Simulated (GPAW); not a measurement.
# The Be K absorption edge of BePd

BePd, cubic, space group Pm3̄m (No. 221), with a = 2.813 Å. The nearest neighbours of the Be atom in question are eight Pd at 2.44 Å and six Be at 2.81 Å. GPAW gave the spectrum, with LDA and dipole transitions into the empty bands. One of the 16 atoms of the repeated cell carries a core hole, and the excited electron sits in the lowest empty state. The lines are broadened by a Gaussian of 0.9 eV full width that widens to 3.5 eV at 25 eV.

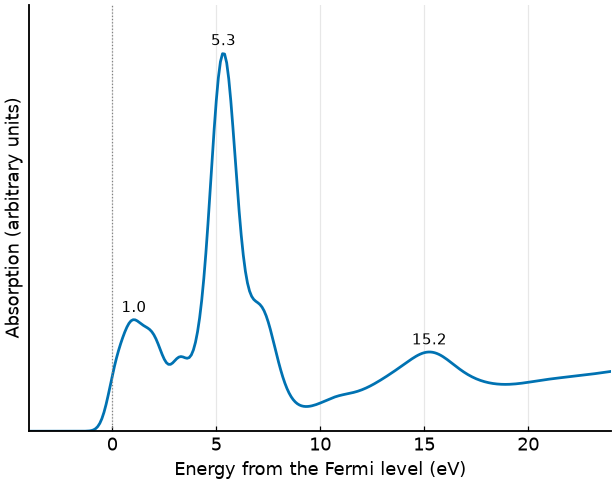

The curve maps the empty p states around the Be atom, as the electron comes from a 1s level. The strongest maximum lies 5.3 eV above the Fermi level; further maxima stand at 1.0 eV and 15.2 eV (29 % and 21 % of its height). The cell is small for a core hole: its images are 5.6 Å away.

Unless a measurement is named, the values are calculated.

Run times and hardware (GPAW, LDA, BePd, cutoff 430 eV), all on 4 MPI ranks of AMD EPYC 9R14 (Zen 4), shared host:

| run | atoms | k-mesh | spectrum's k-mesh | empty bands | core hole | wall time |
| --- | --- | --- | --- | --- | --- | --- |
| SCF | 2 | 9×9×9 | – | – | – | 3.5 s |
| core-level spectrum | 16 | 5×5×5 | 6×6×6 | 149 | XCH | 68 s |
